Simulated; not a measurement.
# C: a line through an energy map

Aim: follow the energy of C (R-3m, No. 166; 4 atoms in the cell) along one coordinate, lattice constant a (and b), with the other held at lattice constant c = 35.67 Å.

Program: an electronic-structure code. Level of theory: DFT PBEsol, scalar-relativistic, plane waves, PAW. These are calculated values, not measurements.

1 further run of the same task is left out (set aside as unsound or not needed).

## (1) The starting structure

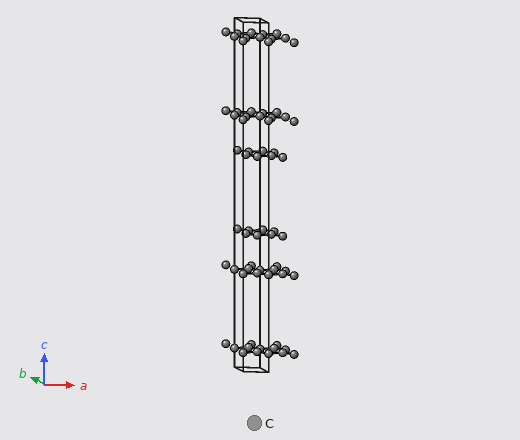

Start, viewed slightly off an axis; carbon grey. 2×2×1 cells are drawn. The cell drawn here is the conventional one.

As a file:

```cif
data_structure
_symmetry_space_group_name_H-M 'R-3m:H'
_symmetry_Int_Tables_number 166
_cell_length_a 2.4587
_cell_length_b 2.4587
_cell_length_c 33.6507
_cell_angle_alpha 90.000
_cell_angle_beta 90.000
_cell_angle_gamma 120.000
_cell_volume 176.16
loop_
_atom_site_label
_atom_site_type_symbol
_atom_site_symmetry_multiplicity
_atom_site_Wyckoff_symbol
_atom_site_fract_x
_atom_site_fract_y
_atom_site_fract_z
_atom_site_occupancy
C1 C 6 c 0.33333 0.66667 0.72057 1
C2 C 6 c 0.33333 0.66667 0.94608 1
```

It is the result of an earlier relaxation at this level (volume 14.68 Å³/atom; gap on the mesh: none (metal)).

## (2) What is varied

The energy is mapped over the lattice constants a and c of the conventional cell.

The axes are (1) lattice constant a (and b): 5 values from 2.287 to 2.631 Å; (2) lattice constant c: 5 values from 29.61 to 37.69 Å.

Nothing else is relaxed (fractional coordinates fixed). Energies count from the relaxed crystal. Points are written as (first, second).

## (3) The run at (2.287 Å, 35.67 Å)

input.yaml

```yaml
crystal:
  lattice:
    - [1.14325, 0.6600556953, 11.8899]
    - [-1.14325, 0.6600556953, 11.8899]
    - [0.0, -1.3201113905, 11.8899]
  atoms:
    - { symbol: C, position: [0.0539073168, 0.0539073168, 0.0539073168] }
    - { symbol: C, position: [0.9460926832, 0.9460926832, 0.9460926832] }
    - { symbol: C, position: [0.2794156176, 0.2794156176, 0.2794156176] }
    - { symbol: C, position: [0.7205843824, 0.7205843824, 0.7205843824] }
basis:
  ecutwfc: 520.0
kpoints:
  mp_grid: { grid: [18, 18, 18] }
hamiltonian:
  xc: pbesol
  pseudopotentials: { kind: paw, paw: { folder: soft_1 } }
scf:
  occupations: { method: gaussian, width: 0.15 }
output:
  forces: true
  stress: true
  eigenvalues: true
```

Run with:

```sh
> dft run input.yaml --threads 1 --pin off --max-ram 2048MiB --backend cpu --events-out ev --progress --plain --runs-dir out
```

The log of the run, cut to the lines that bear on the results:

```text
Warning: <dir> the record states the generating functional pbe (its physics header spells it `PBE`), which answers neither for hamiltonian.xc's functional nor for the pbesol family's — results may be inconsistent (PPs are generated against a specific XC)
Warning: RAYON_NUM_THREADS=1 ignored (pool sized by the plan → 1); use --threads N
[...]
Pseudopotentials: kind: paw
Pseudopotential: C, paw, valence charge 4, recommended cutoff 420 eV (normal), <dir>
Functional definition: PBEsol
[...]
Crystal: 4 atoms, lattice volume = 53.833 Å³
Basis set: ecut = 520 eV, 1473 PW (Γ), FFT grids on a1−a3, a2−a3, a3, exchange–correlation on 36×36×180 points (8 copies of the dense FFT grid, shifted against one another)
Bands: 12, of which v1, the nominal top of the filled ones, is band 8 counted from 1 (7 counted from 0)
Symmetry: 12 space group operations
Space group: R-3m (ITA 166), of the structure as read, at distance tolerance 3.8e-5 Å
k-points: 580 of 5832
[...]
SCF iter   1: F=—  HF=-989.355325 eV  |F-HF|=—  |Δ(HF+E_count)|=         —  Δρ=1.35e-1  dr2=9.07e0  ethr=3.10e-3  ⟨swp⟩=6.1  Hψ=47294  notcnv=0
[...]
SCF iter   8: F=-985.138365 eV  HF=-985.138365 eV  |F-HF|=2.88e-9  |Δ(HF+E_count)|=   5.33e-8  Δρ=4.44e-6  dr2=5.35e-9  ethr=6.25e-10  ⟨swp⟩=8.2  Hψ=45229  notcnv=0
[...]
SCF converged after 8 iterations
Free energy (F): -985.138365 eV
[...]
E sigma→0 (E₀):  -985.137577 eV
Entropy (-TS):   -0.001575 eV (-0.394 meV/atom)
Fermi energy:    3.366359 eV
[...]
--- Forces (eV/Å), atoms counted from 1 ---
  atom   1  C      0.00000000    -0.00000000    -0.00053073
  atom   2  C     -0.00000000     0.00000000     0.00053073
  atom   3  C      0.00000000     0.00000000     0.00819826
  atom   4  C     -0.00000000    -0.00000000    -0.00819826
[...]
--- Stress (GPa, compression-positive) ---
       70.353633      -0.000000       0.000000
       -0.000000      70.353633      -0.000000
        0.000000      -0.000000      -0.101721
  P = ⅓ Tr σ = 46.8685 GPa (468.685 kbar)
--- Band table (eV; the first three rows and the last of 580) ---
  k-point 0: bands = ["-18.0146", "-17.9719", "-6.1471", "-5.7332", "0.5396", "0.5396", "0.5408", "0.5408", "5.7321", "7.4376", "7.7572", "11.9986"]
[...]
```

Run time: 18 s. Hardware: 1 thread of Intel Xeon 6975P-C (Granite Rapids), shared host; peak memory 0.73 GiB.

Energy on the map's scale: 408 meV/atom.

## (4) Changing settings: mp_grid.shift [0.5, 0.5, 0.5]

Changes to input.yaml since step 3:

```diff
@@ -13,3 +13,3 @@
 kpoints:
-  mp_grid: { grid: [18, 18, 18] }
+  mp_grid: { grid: [18, 18, 18], shift: [0.5, 0.5, 0.5] }
 hamiltonian:
@@ -21,3 +21,3 @@
   forces: true
+  eigenvalues: true
   stress: true
-  eigenvalues: true
```

Run with:

```sh
> dft run input.yaml --threads 1 --pin off --max-ram 2048MiB --backend cpu --events-out ev --progress --plain --runs-dir out
```

The log of the run, cut to the lines that bear on the results:

```text
Warning: <dir> the record states the generating functional pbe (its physics header spells it `PBE`), which answers neither for hamiltonian.xc's functional nor for the pbesol family's — results may be inconsistent (PPs are generated against a specific XC)
Warning: RAYON_NUM_THREADS=1 ignored (pool sized by the plan → 1); use --threads N
[...]
Pseudopotentials: kind: paw
Pseudopotential: C, paw, valence charge 4, recommended cutoff 420 eV (normal), <dir>
Functional definition: PBEsol
[...]
Crystal: 4 atoms, lattice volume = 53.833 Å³
Basis set: ecut = 520 eV, 1473 PW (Γ), FFT grids on a1−a3, a2−a3, a3, exchange–correlation on 36×36×180 points (8 copies of the dense FFT grid, shifted against one another)
Bands: 12, of which v1, the nominal top of the filled ones, is band 8 counted from 1 (7 counted from 0)
Symmetry: 12 space group operations
Space group: R-3m (ITA 166), of the structure as read, at distance tolerance 3.8e-5 Å
k-points: 570 of 5832
[...]
SCF iter   1: F=—  HF=-989.355318 eV  |F-HF|=—  |Δ(HF+E_count)|=         —  Δρ=1.35e-1  dr2=9.07e0  ethr=3.10e-3  ⟨swp⟩=6.1  Hψ=46469  notcnv=0
[...]
SCF iter   8: F=-985.138365 eV  HF=-985.138365 eV  |F-HF|=2.92e-9  |Δ(HF+E_count)|=   5.28e-8  Δρ=4.44e-6  dr2=5.38e-9  ethr=6.25e-10  ⟨swp⟩=8.2  Hψ=44570  notcnv=0
[...]
SCF converged after 8 iterations
Free energy (F): -985.138365 eV
[...]
E sigma→0 (E₀):  -985.137577 eV
Entropy (-TS):   -0.001575 eV (-0.394 meV/atom)
Fermi energy:    3.366360 eV
[...]
--- Forces (eV/Å), atoms counted from 1 ---
  atom   1  C      0.00000000    -0.00000000    -0.00052999
  atom   2  C     -0.00000000     0.00000000     0.00052999
  atom   3  C      0.00000000     0.00000000     0.00819775
  atom   4  C     -0.00000000    -0.00000000    -0.00819775
[...]
--- Stress (GPa, compression-positive) ---
       70.353635      -0.000000       0.000000
       -0.000000      70.353635      -0.000000
        0.000000      -0.000000      -0.101716
  P = ⅓ Tr σ = 46.8685 GPa (468.685 kbar)
--- Band table (eV; the first three rows and the last of 570) ---
  k-point 0: bands = ["-18.0146", "-17.9719", "-6.1471", "-5.7332", "0.5396", "0.5396", "0.5408", "0.5408", "5.7336", "7.4125", "7.7838", "11.9896"]
[...]
```

Run time: 16 s. Hardware: 1 thread of Intel Xeon 6975P-C (Granite Rapids), shared host; peak memory 0.73 GiB.

```tsv
run	ending	energy change	pressure (GPa)	gap (eV)	force (eV/Å)	cycles	time
step 3	converged	0	46.9	0.00	0.01	8	18 s
variant	converged	0.0 meV/atom	46.9	0.00	0.01	8	16 s
```

The changed input (k-point mesh) leaves the energy the same to the digits printed.

## (5) Grid point (2.373 Å, 35.67 Å)

Changes to input.yaml since step 3:

```diff
@@ -2,5 +2,5 @@
   lattice:
-    - [1.14325, 0.6600556953, 11.8899]
-    - [-1.14325, 0.6600556953, 11.8899]
-    - [0.0, -1.3201113905, 11.8899]
+    - [1.1863, 0.6849106243, 11.8899]
+    - [-1.1863, 0.6849106243, 11.8899]
+    - [0.0, -1.3698212487, 11.8899]
   atoms:
```

Run with:

```sh
> dft run input.yaml --threads 1 --pin off --max-ram 2048MiB --backend cpu --events-out ev --progress --plain --runs-dir out
```

The log of the run, cut to the lines that bear on the results:

```text
Warning: <dir> the record states the generating functional pbe (its physics header spells it `PBE`), which answers neither for hamiltonian.xc's functional nor for the pbesol family's — results may be inconsistent (PPs are generated against a specific XC)
Warning: RAYON_NUM_THREADS=1 ignored (pool sized by the plan → 1); use --threads N
[...]
Pseudopotentials: kind: paw
Pseudopotential: C, paw, valence charge 4, recommended cutoff 420 eV (normal), <dir>
Functional definition: PBEsol
[...]
Crystal: 4 atoms, lattice volume = 57.964 Å³
Basis set: ecut = 520 eV, 1593 PW (Γ), FFT grids on a1−a3, a2−a3, a3, exchange–correlation on 36×36×180 points (8 copies of the dense FFT grid, shifted against one another)
Bands: 12, of which v1, the nominal top of the filled ones, is band 8 counted from 1 (7 counted from 0)
Symmetry: 12 space group operations
Space group: R-3m (ITA 166), of the structure as read, at distance tolerance 3.9e-5 Å
k-points: 580 of 5832
[...]
SCF iter   1: F=—  HF=-989.516550 eV  |F-HF|=—  |Δ(HF+E_count)|=         —  Δρ=1.14e-1  dr2=6.86e0  ethr=3.10e-3  ⟨swp⟩=6.0  Hψ=45979  notcnv=0
[...]
SCF iter   8: F=-986.396149 eV  HF=-986.396149 eV  |F-HF|=2.45e-9  |Δ(HF+E_count)|=   4.34e-8  Δρ=2.99e-6  dr2=3.47e-9  ethr=6.25e-10  ⟨swp⟩=8.3  Hψ=45551  notcnv=0
[...]
SCF converged after 8 iterations
Free energy (F): -986.396149 eV
[...]
E sigma→0 (E₀):  -986.395390 eV
Entropy (-TS):   -0.001519 eV (-0.380 meV/atom)
Fermi energy:    2.694091 eV
[...]
--- Forces (eV/Å), atoms counted from 1 ---
  atom   1  C      0.00000000     0.00000000    -0.00023201
  atom   2  C      0.00000000    -0.00000000     0.00023201
  atom   3  C      0.00000000    -0.00000000     0.00862101
  atom   4  C      0.00000000     0.00000000    -0.00862101
[...]
--- Stress (GPa, compression-positive) ---
       29.598393       0.000000       0.000000
        0.000000      29.598393       0.000000
        0.000000       0.000000      -0.094610
  P = ⅓ Tr σ = 19.7007 GPa (197.007 kbar)
--- Band table (eV; the first three rows and the last of 580) ---
  k-point 0: bands = ["-17.7547", "-17.7089", "-5.9913", "-5.5484", "-0.2393", "-0.2393", "-0.2377", "-0.2377", "5.4513", "7.1729", "7.5027", "11.7288"]
[...]
```

Wall time 20 s (1 thread of Intel Xeon 6975P-C (Granite Rapids), shared host); peak memory 0.74 GiB.

That is 93 meV/atom from the zero.

## (6) Point (2.459 Å, 35.67 Å)

Changes to input.yaml since step 5:

```diff
@@ -2,5 +2,5 @@
   lattice:
-    - [1.1863, 0.6849106243, 11.8899]
-    - [-1.1863, 0.6849106243, 11.8899]
-    - [0.0, -1.3698212487, 11.8899]
+    - [1.2293267995, 0.7097521586, 11.8899]
+    - [-1.2293267995, 0.7097521586, 11.8899]
+    - [0.0, -1.4195043172, 11.8899]
   atoms:
```

Run with:

```sh
> dft run input.yaml --threads 1 --pin off --max-ram 2048MiB --backend cpu --events-out ev --progress --plain --runs-dir out
```

The log of the run, cut to the lines that bear on the results:

```text
Warning: <dir> the record states the generating functional pbe (its physics header spells it `PBE`), which answers neither for hamiltonian.xc's functional nor for the pbesol family's — results may be inconsistent (PPs are generated against a specific XC)
Warning: RAYON_NUM_THREADS=1 ignored (pool sized by the plan → 1); use --threads N
[...]
Pseudopotentials: kind: paw
Pseudopotential: C, paw, valence charge 4, recommended cutoff 420 eV (normal), <dir>
Functional definition: PBEsol
[...]
Crystal: 4 atoms, lattice volume = 62.245 Å³
Basis set: ecut = 520 eV, 1677 PW (Γ), FFT grids on a1−a3, a2−a3, a3, exchange–correlation on 40×40×180 points (8 copies of the dense FFT grid, shifted against one another)
Bands: 12, of which v1, the nominal top of the filled ones, is band 8 counted from 1 (7 counted from 0)
Symmetry: 12 space group operations
Space group: R-3m (ITA 166), of the structure as read, at distance tolerance 4.0e-5 Å
k-points: 580 of 5832
[...]
SCF iter   1: F=—  HF=-989.037754 eV  |F-HF|=—  |Δ(HF+E_count)|=         —  Δρ=9.62e-2  dr2=5.14e0  ethr=3.10e-3  ⟨swp⟩=5.8  Hψ=45077  notcnv=0
[...]
SCF iter   8: F=-986.767981 eV  HF=-986.767981 eV  |F-HF|=2.57e-9  |Δ(HF+E_count)|=   9.56e-8  Δρ=3.25e-6  dr2=6.58e-9  ethr=6.25e-10  ⟨swp⟩=8.7  Hψ=45794  notcnv=0
[...]
SCF converged after 8 iterations
Free energy (F): -986.767981 eV
[...]
E sigma→0 (E₀):  -986.767248 eV
Entropy (-TS):   -0.001467 eV (-0.367 meV/atom)
Fermi energy:    2.086425 eV
[...]
--- Forces (eV/Å), atoms counted from 1 ---
  atom   1  C      0.00000000    -0.00000000    -0.00025108
  atom   2  C     -0.00000000     0.00000000     0.00025108
  atom   3  C      0.00000000    -0.00000000     0.00840299
  atom   4  C     -0.00000000     0.00000000    -0.00840299
[...]
--- Stress (GPa, compression-positive) ---
        0.022594      -0.000000      -0.000000
       -0.000000       0.022594      -0.000000
       -0.000000      -0.000000      -0.086486
  P = ⅓ Tr σ = -0.0138 GPa (-0.138 kbar)
--- Band table (eV; the first three rows and the last of 580) ---
  k-point 0: bands = ["-17.4927", "-17.4438", "-5.8586", "-5.3889", "-0.9118", "-0.9118", "-0.9099", "-0.9099", "5.1911", "6.9260", "7.2673", "10.4443"]
[...]
```

Run time: 22 s. Hardware: 1 thread of Intel Xeon 6975P-C (Granite Rapids), shared host; peak memory 0.8 GiB.

Energy on the map's scale: 0.33 meV/atom.

## (7) Point (2.545 Å, 35.67 Å)

Changes to input.yaml since step 6:

```diff
@@ -2,5 +2,5 @@
   lattice:
-    - [1.2293267995, 0.7097521586, 11.8899]
-    - [-1.2293267995, 0.7097521586, 11.8899]
-    - [0.0, -1.4195043172, 11.8899]
+    - [1.27235, 0.734591615, 11.8899]
+    - [-1.27235, 0.734591615, 11.8899]
+    - [0.0, -1.46918323, 11.8899]
   atoms:
```

Run with:

```sh
> dft run input.yaml --threads 1 --pin off --max-ram 2048MiB --backend cpu --events-out ev --progress --plain --runs-dir out
```

The log of the run, cut to the lines that bear on the results:

```text
Warning: <dir> the record states the generating functional pbe (its physics header spells it `PBE`), which answers neither for hamiltonian.xc's functional nor for the pbesol family's — results may be inconsistent (PPs are generated against a specific XC)
Warning: RAYON_NUM_THREADS=1 ignored (pool sized by the plan → 1); use --threads N
[...]
Pseudopotentials: kind: paw
Pseudopotential: C, paw, valence charge 4, recommended cutoff 420 eV (normal), <dir>
Functional definition: PBEsol
[...]
Crystal: 4 atoms, lattice volume = 66.678 Å³
Basis set: ecut = 520 eV, 1821 PW (Γ), FFT grids on a1−a3, a2−a3, a3, exchange–correlation on 40×40×180 points (8 copies of the dense FFT grid, shifted against one another)
Bands: 12, of which v1, the nominal top of the filled ones, is band 8 counted from 1 (7 counted from 0)
Symmetry: 12 space group operations
Space group: R-3m (ITA 166), of the structure as read, at distance tolerance 4.1e-5 Å
k-points: 580 of 5832
[...]
SCF iter   1: F=—  HF=-988.074704 eV  |F-HF|=—  |Δ(HF+E_count)|=         —  Δρ=8.11e-2  dr2=3.80e0  ethr=3.10e-3  ⟨swp⟩=5.6  Hψ=44524  notcnv=0
[...]
SCF iter   8: F=-986.458094 eV  HF=-986.458094 eV  |F-HF|=1.95e-9  |Δ(HF+E_count)|=   7.05e-8  Δρ=4.10e-6  dr2=5.82e-9  ethr=6.25e-10  ⟨swp⟩=8.3  Hψ=45539  notcnv=0
[...]
SCF converged after 8 iterations
Free energy (F): -986.458094 eV
[...]
E sigma→0 (E₀):  -986.457383 eV
Entropy (-TS):   -0.001422 eV (-0.355 meV/atom)
Fermi energy:    1.535213 eV
[...]
--- Forces (eV/Å), atoms counted from 1 ---
  atom   1  C      0.00000000    -0.00000000    -0.00064464
  atom   2  C     -0.00000000     0.00000000     0.00064464
  atom   3  C      0.00000000     0.00000000     0.00780225
  atom   4  C     -0.00000000    -0.00000000    -0.00780225
[...]
--- Stress (GPa, compression-positive) ---
      -21.074862      -0.000000      -0.000000
       -0.000000     -21.074862       0.000000
       -0.000000       0.000000      -0.077891
  P = ⅓ Tr σ = -14.0759 GPa (-140.759 kbar)
--- Band table (eV; the first three rows and the last of 580) ---
  k-point 0: bands = ["-17.2329", "-17.1808", "-5.7453", "-5.2510", "-1.4938", "-1.4938", "-1.4913", "-1.4913", "4.9484", "6.6946", "7.0479", "9.2325"]
[...]
```

Wall time 23 s (1 thread of Intel Xeon 6975P-C (Granite Rapids), shared host); peak memory 0.83 GiB.

On the map this point reads 78 meV/atom.

[end of part 1 of 2]
